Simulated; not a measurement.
# The refractive index n and extinction coefficient k of PbTe

PbTe in the cubic space group Fm3̄m; a = 6.462 Å. The run used PBE, from independent transitions between the bands, on a mesh of 6 × 6 × 6 k-points, with Gaussian lines of 0.25 eV full width. The curves follow from the dielectric function.

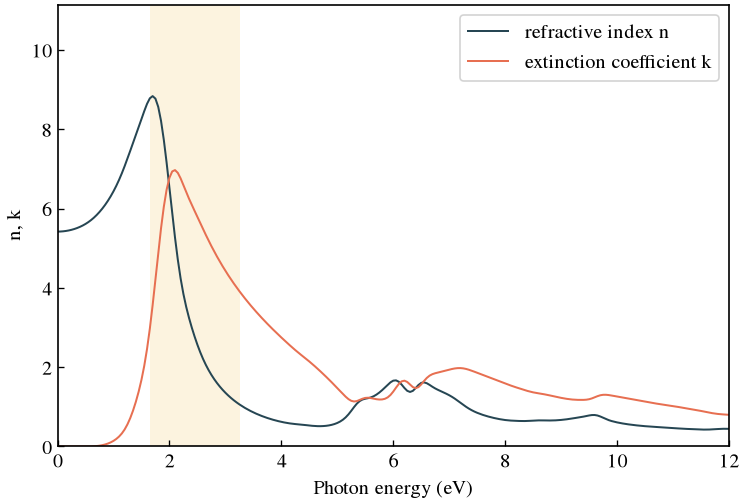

n is largest at 1.7 eV, with 8.83. k, which sets how fast the wave dies away, is largest at 2.1 eV (6.97). Visible light is shaded.

Weak waves in the curves can still stem from the k-mesh. Local fields are left out. Two errors of the gap work against each other: PBE as a rule makes it too small, and leaving out spin–orbit coupling, which is sizeable for Pb and Te, as a rule makes it too large.

Unless a measurement is named, the values are calculated.

Measured cost: 9.5 s on 4 threads of Arm Neoverse V2, shared host (SCF and optical response, PBE, TePb, 2 atoms, k-mesh 6×6×6, cutoff 420 eV, dense mesh 6×6×6).
